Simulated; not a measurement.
# MoS₂: infrared lines

MoS₂, trigonal, space group R3m (No. 160); a = 3.127 Å and c = 17.969 Å. Zone-centre modes computed with LDA by linear response (a plane-wave cutoff of 1088 eV and 9 × 9 × 9 k-points). Each line is drawn with a width of 10 cm⁻¹, chosen for the plot; the lines are those of transverse modes, and the longitudinal ones of polar modes lie higher.

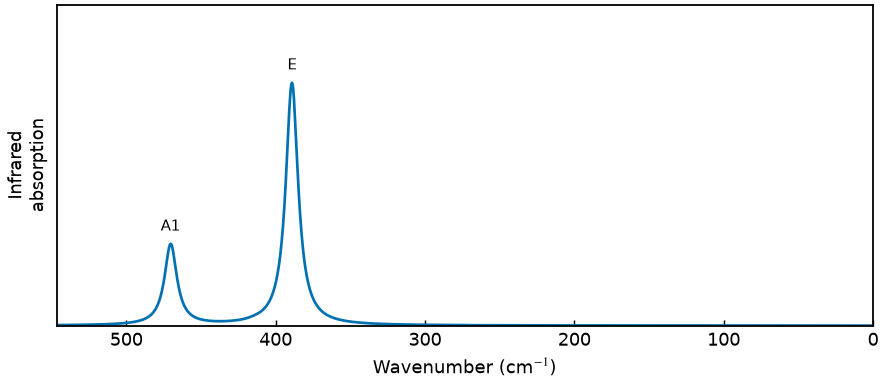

The primitive cell has three atoms, so there are 6 optical modes at the zone centre; they fall on four frequencies. In the infrared spectrum the E mode at 389.1 cm⁻¹ stands out.

```
frequency (cm⁻¹)  modes  symmetry  infrared (strongest = 100)
           292.2      2         E                           0
           389.1      2         E                         100
           414.3      1        A1                         0.3
           470.3      1        A1                          33
```

Cost of the run (DFPT phonons, LDA, MoS2, 3 atoms, k-mesh 9×9×9, cutoff 1088.5 eV): 5.1 min of wall time on 4 threads of Arm Neoverse V2, shared host.
